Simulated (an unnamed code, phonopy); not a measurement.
# BAs: B_T against temperature, fitted and tested on a withheld row

System: BAs, 1 B and 1 As in the cell, space group F-43m. Cell as run: a = 3.346, b = 3.346, c = 3.346 Å, angles 60.0, 60.0, 60.0°, 2 atoms. From the study “BAs (F-43m): a volume series of phonon spectra”.

Method: DFT LDA, scalar-relativistic, plane waves, PAW (unnamed code). Settings shared by all rows: cutoff 420 eV.

Phonopy-qha, vinet fit of F(V) at each temperature; no electronic free energy.

Results; the value marked ? is withheld:

```
temperature (K)  B_T (GPa)
            100     144.07
            150     143.87
            200     143.56
            250     143.17
            300     142.72
            350     142.23
            400     141.71
            450     141.17
            500          ?
            550     140.06
            600     139.49
            650     138.92
            700     138.34
            750     137.75
            800     137.17
            850     136.58
```

**Question.** Fit the rows given and predict the B_T at temperature = 500 K.

**Law.** Once most modes are excited, both the growth of the volume and the vibrations' own part of the curvature go almost in proportion to T, so B_T is close to a straight line. Only rows from 300 K up are used. In symbols, B_T = c0 + c1 τ, τ = T/100 K, with B_T in GPa.

**Fit.** Least squares on 11 rows: the means are 5.81818 for τ and 139.649 for the value; the sums about the means are Sxx = 35.1364 and Sxy = -39.4268. So c1 = Sxy/Sxx = -1.1221 and c0 = 139.649 − c1 × 5.81818 = 146.178.

```
temperature (K)    τ  computed      fit  computed − fit
            300    3    142.72  142.812          -0.092
            350  3.5    142.23  142.251          -0.021
            400    4    141.71  141.690           0.020
            450  4.5    141.17  141.129           0.041
            550  5.5    140.06  140.006           0.054
            600    6    139.49  139.445           0.045
            650  6.5    138.92  138.884           0.036
            700    7    138.34  138.323           0.017
            750  7.5    137.75  137.762          -0.012
            800    8    137.17  137.201          -0.031
            850  8.5    136.58  136.640          -0.060
```

The modulus falls by 1.12 GPa for each 100 K, 0.79 % of its value at 300 K.

**Prediction.** At temperature = 500 K, τ = 5, so the law predicts 140.567 GPa. The computed value is 140.62 GPa, 0.053 above the prediction (under 0.1 % of it). The row lies between fitted rows, so this is an interpolation. The miss is about equal to the rms residual of the fit, 0.045.

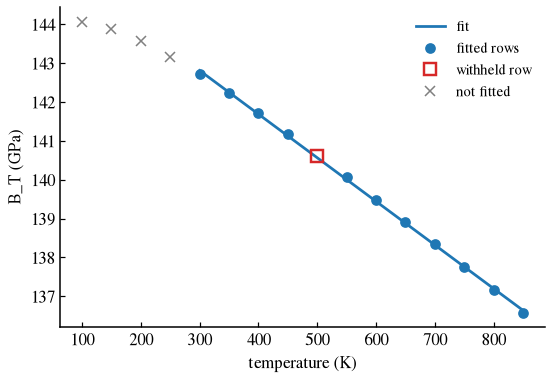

The rows, the fitted law and the withheld row.

Wall times in the study that this comes from, which may hold more runs than are used here (unnamed code, LDA, BAs, 2 atoms, cutoff 420 eV), all on 4 threads of Arm Neoverse V2, shared host:

| run | k-mesh | q-mesh | runs | wall time |
| --- | --- | --- | --- | --- |
| SCF | 6×6×6 | – | 1 | 0.79 s |
| cell relaxation | 10×10×10 | – | 1 | 1.9 s |
| cell relaxation | 12×12×12 | – | 1 | 1.8 s |
| DFPT phonons | 12×12×12 | 4×4×4 | 6 | 1.7 to 1.8 min each |
| SCF | 12×12×12 | – | 5 | 0.58 to 0.78 s each |

[Logs are printed without paths, hosts, clocks, repeated set-up lines and the standing remarks that a program may print on its own settings, such as how far it seeks lower states.]

[Hosts, paths, dates, database ids (printed as entryN), source tags and the programs' standing remarks are cut or masked in the printed files.]

[A step with changed settings may run another functional than the one named; its input shows which.]

[Pressures of single members of a volume series are the stress at the run's cutoff; with an incomplete basis they can lie off −dE/dV of the same runs, and they are not shown converged.]
